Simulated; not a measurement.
# 1T-CoCl₂ monolayer: density of states by spin

1T-CoCl₂ monolayer; a = 3.314 Å in the plane. Computed with LDA (a plane-wave cutoff of 420 eV and 12 × 12 × 1 k-points). Moments: Cl 0.2 μB and Co 2.4 μB, all in one direction. Other orders can lie lower. The curves are smoothed (Gaussian, σ = 0.15 eV).

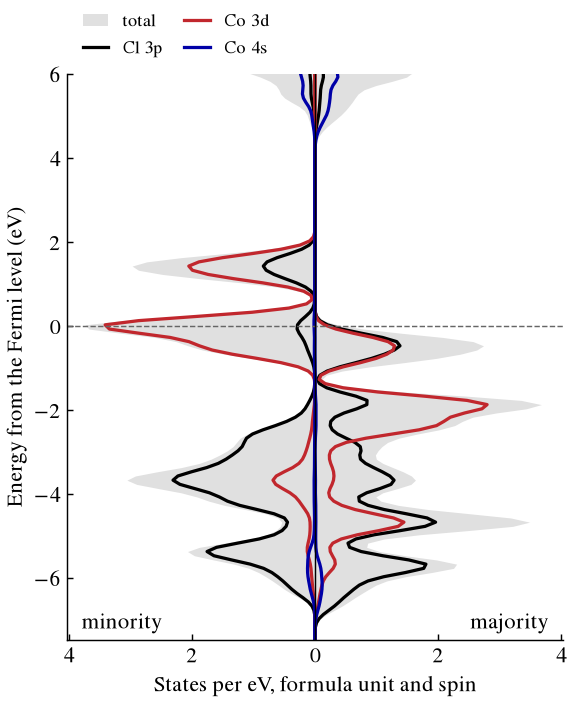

Filled majority states outnumber filled minority ones by 2.99 per formula unit: that is the net spin moment in μB. At the Fermi level the two spins have 0.59 (majority) and 4.6 (minority) states per eV and formula unit. Minority states prevail there. Averaged over filled and empty states, the Co 3d states of the two spins are centred at −2.6 and −0.4 eV, an exchange splitting of 2.2 eV. A measurement may find a gap here, which a calculation loses easily through its functional, its magnetic order or a cell that keeps atoms alike.

Run time: 8.9 s on 4 threads of Intel Xeon 6975P-C (Granite Rapids), shared host (SCF, states at listed k-points, fields at the nuclei and DOS, LDA, spin-polarised, CoCl2, 3 atoms, k-mesh 12×12×1, cutoff 420 eV).
